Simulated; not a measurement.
# The antisite Mg_B in MgB2C2 (Pnnm) at charge 0, part 2 of 3

Aim: the structure, spin and electronic states of Mg_B in MgB2C2 (Pnnm) with charge 0. The model is a cell of 80 host atoms with 1 B taken out and 1 Mg put in.

Plane-wave PAW DFT, PBEsol, r2SCAN and LDA; relaxation and single points of a defect supercell.

So far: Set-up; Geometry, PBEsol.

## 2. Geometry, PBEsol (continued)

Level of this step: plane-wave PAW DFT, PBEsol; relaxation of all atoms of a defect supercell.

The steps of the relaxation:

```
step  energy less that of the first step (eV)  largest force component (eV/Å)
   1                                   0.0000                         18.8383
   2                                  -9.6784                          9.1452
   3                                 -13.4703                          3.0827
   4                                 -14.3450                          1.8102
   5                                 -14.8018                          1.5111
   6                                 -15.2357                          0.6883
   7                                 -15.5003                          0.2738
   8                                 -15.5508                          0.0747
   9                                 -15.5528                          0.0264
  10                                 -15.5530                          0.0076
```

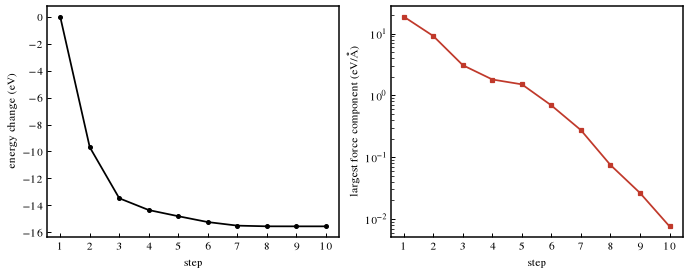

Energy and largest force along the relaxation.

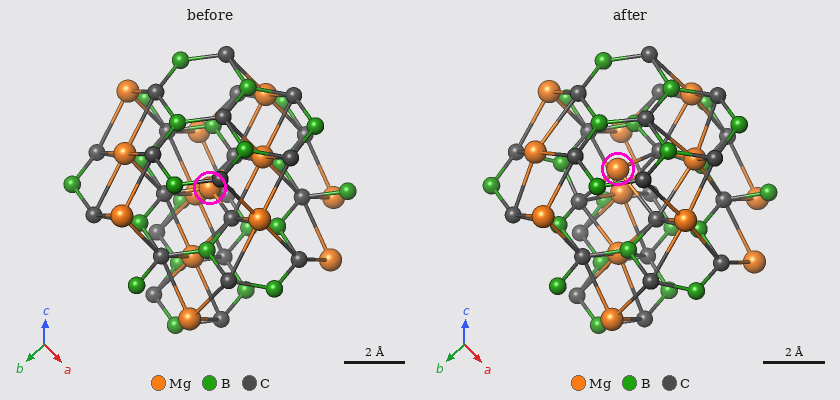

Before and after: the atoms that start within 5 Å of the centre. Mg49, which moves most, is ringed if it is among them.

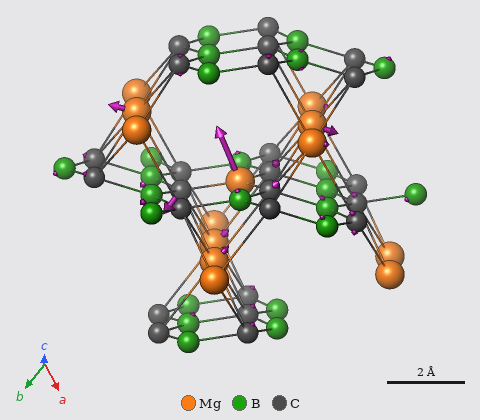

Displacements in the relaxation from the typed sites near the centre, exaggerated, the mean shift taken out; the longest in the cell stands for 1.05 Å.

The atoms that moved most (Å, from the sites as typed, ahead of the random displacement, the mean shift of all atoms taken out):

```csv
atom,dx,dy,dz,length
Mg49,-0.476,-0.938,0.000,1.052
C59,-0.241,0.391,0.000,0.459
Mg43,-0.375,-0.066,0.000,0.380
Mg44,0.326,0.089,0.000,0.338
Mg42,0.124,-0.146,-0.050,0.198
Mg22,0.123,-0.146,0.050,0.198
C54,0.086,-0.122,0.120,0.192
C34,0.086,-0.122,-0.120,0.192
```

The largest force component ends at 0.0076 eV/Å, within the tolerance of 0.02 eV/Å. The energy fell by 15.55 eV, counted from the randomly displaced start.

Neighbours of Mg49 at the end:

```
atom  distance (Å)
 C59         2.124
 C54         2.150
 C34         2.150
 B51         2.408
Mg44         2.649
 B47         2.706
 B27         2.706
 C57         2.779
```

## 3. Levels and charges at this geometry

Defect states can disperse in a cell of this size, so the energy is taken again at a 2×2×2 shifted mesh, on the relaxed structure. This run also reports how far each state near the gap is spread, and the spin density at the nuclei.

The sampling is now a 2×2×2 shifted mesh.

q0_M1.point/input.yaml

```yaml
crystal:
  checkpoint: "../q0_M1.relax.run"
  host: checkpoint
basis:
  ecutwfc: 420
  xc_grid: 2
hamiltonian:
  xc: pbesol
kpoints:
  mp_grid: { grid: [2, 2, 2], shift: [0.5, 0.5, 0.5] }
magnetization:
  spin_polarized: true
  initial_magnetization: 1
  spin_locking: { lock_magnetization: hard }
scf:
  occupations: { method: fermi_dirac, width: 0.01 }
  max_iter: 100
output:
  forces: true
  eigenvalues: true
  charged_corrections:
    epsilon: [10.49, 6.47, 9.37]
    static_epsilon: [15.98, 10.31, 13.23]
    defect_position: [0.423087, 0.806538, 0.5]
  eigenstates: { localisation: true }
  populations: true
  efg: {}
  band_densities: [{ bands: [v1, v1] }, { bands: [c1, c1] }]
  write_density: true
  write_potential: true
  volumetric_format: npy
  elf: true
checkpoint:
  read: "../q0_M1.relax.run"
  write: "../q0_M1.point.run"
  compress: false
  write_wavefunctions: false
  write_every: 100000
```

On the command line:

```console
dft run input.yaml --threads 4 --pin off --max-ram 6594MiB --backend cpu --events-out ev --progress --plain --runs-dir out
```

Numbers of over 12 decimals in the logs are rounded to 6 here.

Log:

```text
[...]
crystal.checkpoint: the structure is that of <dir>, a `relax` run, at its step 10: its result, under pbesol at a charge of 0 e; 80 atoms read, 0 with a starting moment; crystal.structure_sha256 for this input is
[...]
Crystal: 80 atoms, lattice volume = 732.606 Å³
Basis set: ecut = 420 eV, 14317 PW (Γ), exchange–correlation on 120×120×150 points (8 copies of the dense FFT grid, shifted against one another)
Bands: 276, of which v1, the nominal top of the filled ones, is band 196 counted from 1 (195 counted from 0)
Symmetry: 1 space group operations
[...]
k-points: 4 of 8 (time reversal used)
[...]
Stability of the state it starts from, as read at its close in the collinear treatment: not read negative (Ritz values of 1 − χ₀K, real part plus size of imaginary part, from 1.1 to 1.8, by its mixing steps under no symmetry); [...]
Starting moments: Σ|m| = 1 μB on 80 of 80 sites; this step starts from the density that it was given
[...]
iter 1 solved again at ethr=2.40e-5 eV; its pass at ethr=3.10e-3 eV (dr2=9.37e-2 eV) is discarded
[...]
SCF iter   9: F=-45138.962596 eV  HF=-45138.962596 eV  |F-HF|=9.97e-10  |Δ(HF+E_count)|=   1.22e-8  Δρ=4.52e-7 (↑4.33e-7 ↓4.52e-7)  dr2=6.70e-9  dr2_m=1.52e-10  M=1.000 μB ∫|m|=1.084 μB  ethr=1.77e-11  ⟨swp⟩=7.0  Hψ=10134  notcnv=0
SCF 1 converged in 9 iterations: F = -45138.962596 eV  dr2 = 6.70e-9
[...]
SCF converged after 9 iterations
[...]
Magnetization: 1.0000 μB (196.0000 up, 195.0000 down)
Absolute magnetization: 1.0856 μB (∫|ρ↑−ρ↓|, with the PAW one-centre terms)
[...]
Per-site moments (μB) at R_I (Å): [(0.00118547, 0.939309), (0.000102966, 0.947170), (0.000588062, 0.951544), [... 77 left out ...]
Free energy (F): -45138.962596 eV
[...]
Internal energy: -45138.962593 eV  (E = F + TS)
E sigma→0 (E₀):  -45138.962595 eV
Entropy (-TS):   -0.000003 eV (-0.000 meV/atom)
Fermi energy:    8.712709 (↑ 9.041657, ↓ 8.712707) eV
[...]
--- Forces (eV/Å), atoms counted from 1 ---
  atom   1  Mg    -0.02308026    -0.00436941    -0.00501198
  atom   2  Mg     0.00938742    -0.03244281     0.01183381
  [... 19 atoms left out ...]
  atom  22  Mg    -0.01718467    -0.03036439     0.02479862
  [... 5 atoms left out ...]
  atom  28  B      0.06732693    -0.08541817     0.01375944
  [... 5 atoms left out ...]
  atom  34  C     -0.06221877     0.03801469    -0.05820659
  [... 7 atoms left out ...]
  atom  42  Mg    -0.01873578    -0.03075638    -0.02583081
  [... 1 atom left out ...]
  atom  44  Mg    -0.05312199     0.04840726    -0.00065288
  [... 3 atoms left out ...]
  atom  48  B      0.06848069    -0.08544672    -0.01537188
  atom  49  Mg     0.08246621     0.05108854    -0.00009988
  [... 4 atoms left out ...]
  atom  54  C     -0.06168056     0.03728271     0.05759724
  [... 4 atoms left out ...]
  atom  59  C      0.01916373    -0.11320625     0.00001462
  [... 9 atoms left out ...]
  atom  69  B      0.13684303     0.02438941     0.03669342
  [... 11 atoms left out ...]
  max |Σ_I F_I| component: 5.71e-5 eV/Å
--- PAW observables at the nuclei: V_zz in 10²¹ V/m², potentials from the cell's mean, atoms counted from 1 ---
  [... 42 lines on atoms farther from the defect left out ...]
  atom  22  Mg V_zz =    +1.577218   η = 0.8944   by run symmetry: allowed
            electrostatic potential = -1102.403282 V   contact ρ = 7762.848073 e/Å³   contact ρ_s (e/Å³): all electrons +0.015819, valence +0.016038
  [... 10 lines on atoms farther from the defect left out ...]
  atom  28  B  V_zz =    +2.922517   η = 0.1551   by run symmetry: allowed
[...]
atom  34  C  V_zz =    +1.817433   η = 0.7369   by run symmetry: allowed
[...]
atom  42  Mg V_zz =    +1.576041   η = 0.8941   by run symmetry: allowed
[...]
atom  44  Mg V_zz =    +1.256303   η = 0.7863   by run symmetry: allowed
[...]
atom  48  B  V_zz =    +2.922500   η = 0.1551   by run symmetry: allowed
[...]
atom  49  Mg V_zz =    -1.693003   η = 0.0098   by run symmetry: allowed
[...]
atom  54  C  V_zz =    +1.819176   η = 0.7327   by run symmetry: allowed
[...]
atom  59  C  V_zz =    +3.216497   η = 0.4202   by run symmetry: allowed
[...]
atom  69  B  V_zz =    +2.936343   η = 0.1142   by run symmetry: allowed
[...]
--- Band table (eV; the first three rows and the last of 8) ---
[...]
[... further k-points left out ...]
--- Löwdin populations: 80 sites ---
  site symbol       q [e]    m [muB]
     0     Mg      8.3103     0.0005
     1     Mg      8.3084    -0.0001
  [... 19 atoms left out ...]
    21     Mg      8.3550     0.0014
  [... 5 atoms left out ...]
    27      B      3.1544    -0.0058
  [... 5 atoms left out ...]
    33      C      4.9397     0.3156
  [... 7 atoms left out ...]
    41     Mg      8.3550     0.0014
  [... 1 atom left out ...]
    43     Mg      8.3528    -0.0032
  [... 3 atoms left out ...]
    47      B      3.1545    -0.0058
    48     Mg      8.4663    -0.0071
  [... 4 atoms left out ...]
    53      C      4.9402     0.3148
  [... 4 atoms left out ...]
    58      C      4.9865     0.0258
  [... 9 atoms left out ...]
    68      B      3.1538     0.0082
  [... 11 atoms left out ...]
  spilling = 0.005385 (of n_electrons = 391.000000)
--- Band densities, each state counted as filled ---
  window                                       electrons  max residual (eV)  cut levels
  bands: [v1, v1]                    1.000000 + 1.000000             9.5e-5           0
  bands: [c1, c1]                    1.000000 + 1.000000             3.8e-5           0
```

Elapsed: 2.2 min, on 4 threads of Arm Neoverse V2, shared host; peak memory 4.1 GiB.

The column dr2 measures how far the density is from self-consistency, as an energy; F and HF (Harris–Foulkes) agree once it is small.

Under PBEsol at a 2×2×2 shifted mesh the largest force component on this structure is 0.28 eV/Å, so it isn't at rest in these settings.

States next to the filling edge at the first k-point, on the run's own zero (eigenstates.tsv). The participation number counts the atoms that a state is spread over, of 80; bands count from 0.

| spin | band | energy (eV) | occupation | participation | largest share on | share |
| --- | --- | --- | --- | --- | --- | --- |
| down | 189 | 7.385 | 1.00 | 42.0 | C20 | 0.06 |
| down | 190 | 7.448 | 1.00 | 54.4 | C59 | 0.04 |
| down | 191 | 7.463 | 1.00 | 41.5 | C59 | 0.08 |
| down | 192 | 7.667 | 1.00 | 32.2 | C37 | 0.04 |
| down | 193 | 7.736 | 1.00 | 36.8 | C59 | 0.11 |
| down | 194 | 8.285 | 1.00 | 23.2 | C59 | 0.17 |
| down | 195 | 8.827 | 0.00 | 10.5 | C54 | 0.20 |
| down | 196 | 9.564 | 0.00 | 54.9 | B51 | 0.04 |
| down | 197 | 9.799 | 0.00 | 47.2 | B71 | 0.06 |
| down | 198 | 9.944 | 0.00 | 49.7 | B11 | 0.05 |
| down | 199 | 10.001 | 0.00 | 47.6 | B6 | 0.07 |
| up | 190 | 7.398 | 1.00 | 57.4 | C73 | 0.04 |
| up | 191 | 7.444 | 1.00 | 37.5 | C59 | 0.10 |
| up | 192 | 7.663 | 1.00 | 36.9 | C17 | 0.04 |
| up | 193 | 7.678 | 1.00 | 33.3 | C59 | 0.13 |
| up | 194 | 8.199 | 1.00 | 28.3 | C59 | 0.15 |
| up | 195 | 8.437 | 1.00 | 12.4 | C54 | 0.18 |
| up | 196 | 9.556 | 0.00 | 55.0 | B51 | 0.04 |
| up | 197 | 9.788 | 0.00 | 47.7 | B51 | 0.05 |
| up | 198 | 9.932 | 0.00 | 49.6 | B11 | 0.05 |
| up | 199 | 9.984 | 0.00 | 47.6 | B6 | 0.07 |
| up | 200 | 10.078 | 0.00 | 46.7 | B65 | 0.06 |

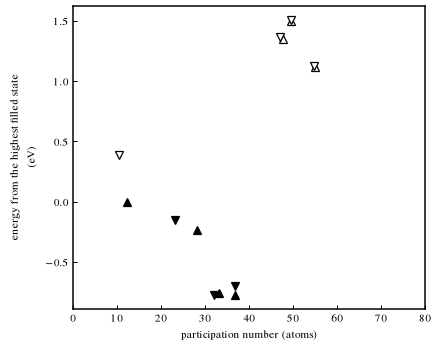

States next to the filling edge at the first k-point: energy against spread. Filled marks are occupied, open marks empty; triangles up and down are the spins.

Under PBEsol at the first k-point of a 2×2×2 shifted mesh, the highest filled state is spin up, spread over 12 of 80 atoms, and the lowest empty one, 0.39 eV above it, is spin down, spread over 10 of 80 atoms.

Valence electrons by atom (Löwdin), nearest atoms first, with the excess over far atoms of the same element, which can also hold differences between inequivalent host sites (the log counts sites from 0):

```csv
atom,distance from the centre (Å),electrons,excess
Mg49,1.05,8.466,0.156
C54,1.74,4.940,0.299
C34,1.75,4.940,0.299
C59,1.92,4.987,0.346
Mg42,2.27,8.355,0.045
Mg22,2.27,8.355,0.045
Mg44,2.62,8.353,0.043
B48,2.70,3.154,0.010
```

The largest moments in the atoms' spheres: C34 0.13, C54 0.13, C14 0.03, C74 0.03, C40 0.02, C80 0.02 μB.

Contact couplings A = (2/3) μ0 ge μB gN μN ρs / (2S h), for each element's most abundant magnetic isotope:

| atom | isotope | distance from the centre (Å) | contact spin density (e/Å³) | A (MHz) |
| --- | --- | --- | --- | --- |
| C34 | 13C | 1.75 | 0.279 | 46.5 |
| C54 | 13C | 1.74 | 0.279 | 46.4 |
| C14 | 13C | 4.25 | 0.0754 | 12.6 |
| C74 | 13C | 4.24 | 0.0752 | 12.5 |
| C40 | 13C | 4.18 | 0.0639 | 10.6 |
| C80 | 13C | 4.17 | 0.0636 | 10.6 |
| B28 | 11B | 2.70 | -0.0343 | -7.3 |
| B48 | 11B | 2.70 | -0.0342 | -7.3 |
| Mg49 | 25Mg | 1.05 | -0.139 | 5.7 |
| B69 | 11B | 2.78 | 0.0163 | 3.5 |

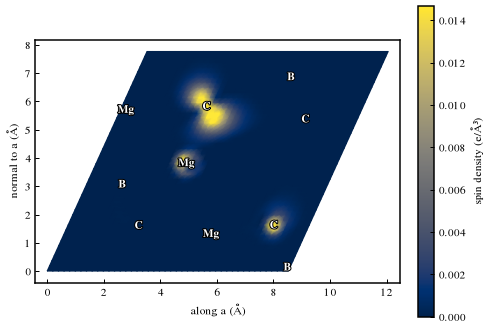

Spin density in the ab plane at fractional z = 0.500, through the centre, with atoms of Mg and B and C within 0.45 Å of it.

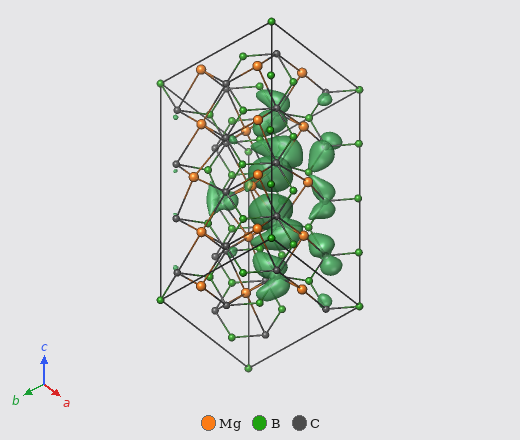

Surface of spin density = 0.0088 e/Å³, which holds about 70 % of the integral of its size. Bonds to atoms that aren't drawn are left out.

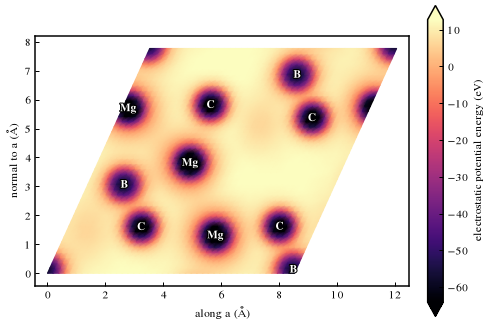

Electrostatic potential energy in the ab plane at fractional z = 0.500, through the centre, with atoms of Mg and B and C within 0.45 Å of it. With pseudopotentials it is smooth inside the atoms' cores, unlike the true potential.

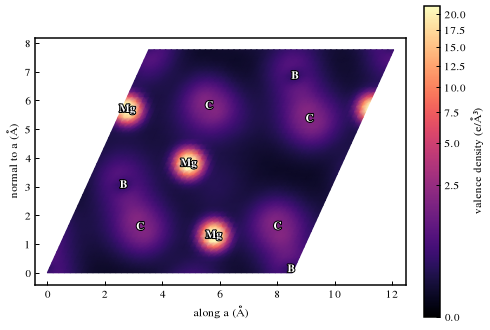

Valence density in the ab plane at fractional z = 0.500, through the centre, with atoms of Mg and B and C within 0.45 Å of it. It is the smooth field of the valence electrons, not physical close to the nuclei. The colour scale is stretched toward low values.

## 4. Levels and charges at this geometry, r2SCAN

r2SCAN on the same structure is run to see how far the result rests on the functional, though not on the errors that semilocal functionals share; the sampling changes too, to the zone centre alone, so differences hold both changes. This run also reports how far each state near the gap is spread, and the spin density at the nuclei.

The sampling is now the zone centre alone.

q0_M1.r2scan/input.yaml, as its differences from q0_M1.point/input.yaml of step 3:

```diff
@@ -4,8 +4,8 @@
 basis:
-  ecutwfc: 420
+  ecutwfc: 500
   xc_grid: 2
 hamiltonian:
-  xc: pbesol
+  xc: r2scan
 kpoints:
-  mp_grid: { grid: [2, 2, 2], shift: [0.5, 0.5, 0.5] }
+  mp_grid: { grid: [1, 1, 1] }
 magnetization:
@@ -31,6 +31,4 @@
   volumetric_format: npy
-  elf: true
 checkpoint:
-  read: "../q0_M1.relax.run"
-  write: "../q0_M1.point.run"
+  write: "../q0_M1.r2scan.run"
   compress: false
```

Log:

```text
[...]
Warning: This run holds its total moment fixed (magnetization.spin_locking.lock_magnetization: hard) and mixes its density by anderson or broyden (scf.mixing.algorithm, typed or taken by auto). [...]
[...]
Crystal: 80 atoms, lattice volume = 732.606 Å³
Basis set: ecut = 500 eV, 18615 PW (Γ), exchange–correlation on 128×128×162 points (8 copies of the dense FFT grid, shifted against one another)
Bands: 276, of which v1, the nominal top of the filled ones, is band 196 counted from 1 (195 counted from 0)
Symmetry: 1 space group operations
[...]
k-points: 1
[...]
Starting moments: Σ|m| = 1 μB on 80 of 80 sites
[...]
--- Löwdin populations: 80 sites ---
  site symbol       q [e]    m [muB]
     0     Mg      8.2987     0.0003
     1     Mg      8.2959    -0.0002
[...]
21     Mg      8.3343     0.0006
[...]
27      B      3.1289    -0.0162
[...]
33      C      4.9721     0.3426
[...]
41     Mg      8.3343     0.0006
  [... 1 atom left out ...]
    43     Mg      8.3399    -0.0059
[...]
47      B      3.1290    -0.0162
    48     Mg      8.4278    -0.0139
  [... 4 atoms left out ...]
    53      C      4.9724     0.3420
  [... 4 atoms left out ...]
    58      C      5.0527     0.0091
  [... 9 atoms left out ...]
    68      B      3.1223     0.0017
  [... 11 atoms left out ...]
  spilling = 0.005424 (of n_electrons = 391.000000)
--- Band densities, each state counted as filled ---
  window                                       electrons  max residual (eV)  cut levels
  bands: [v1, v1]                    1.000000 + 1.000000             9.4e-5           0
  bands: [c1, c1]                    1.000000 + 1.000000             7.2e-5           0
[key lines of the parts left out:]
SCF converged after 15 iterations
Magnetization: 1.0000 μB (196.0000 up, 195.0000 down)
Free energy (F): -45670.845618 eV
Fermi energy:    8.780385 (↑ 9.139024, ↓ 8.765957) eV
```

It took 46 s on 4 threads; peak memory 1.9 GiB; 3 min of CPU time.

Under r2SCAN at the zone centre alone the largest force component on this structure is 0.15 eV/Å, so it isn't at rest in these settings.

Under r2SCAN at the zone centre alone, the highest filled state is spin up, spread over 14 of 80 atoms, and the lowest empty one, 0.70 eV above it, is spin down, spread over 12 of 80 atoms.

The largest moments in the atoms' spheres: C34 0.14, C54 0.14, C14 0.04, C74 0.04, C40 0.02, C80 0.02 μB.

Isotropic hyperfine couplings from the contact spin densities (Fermi contact term with core polarisation, no dipolar part), the largest:

```csv
atom,isotope,distance from the centre (Å),contact spin density (e/Å³),A (MHz)
C34,13C,1.75,0.421,70.1
C54,13C,1.74,0.420,70.0
B28,11B,2.70,-0.0745,-15.8
B48,11B,2.70,-0.0745,-15.8
C14,13C,4.25,0.0814,13.6
```

[end of part 2 of 3]

[Logs are printed without paths, hosts, clocks, repeated set-up lines and the standing remarks that a program may print on its own settings, such as how far it seeks lower states.]

[Hosts, paths, dates, database ids (printed as entryN), source tags and the programs' standing remarks are cut or masked in the printed files.]

[A defect's name tells the site on which it was built; relaxed atoms can leave that site.]

[For some hosts the program warned that the k-mesh of the response run may be too coarse for force constants and the static dielectric constant; such warnings are not shown here.]
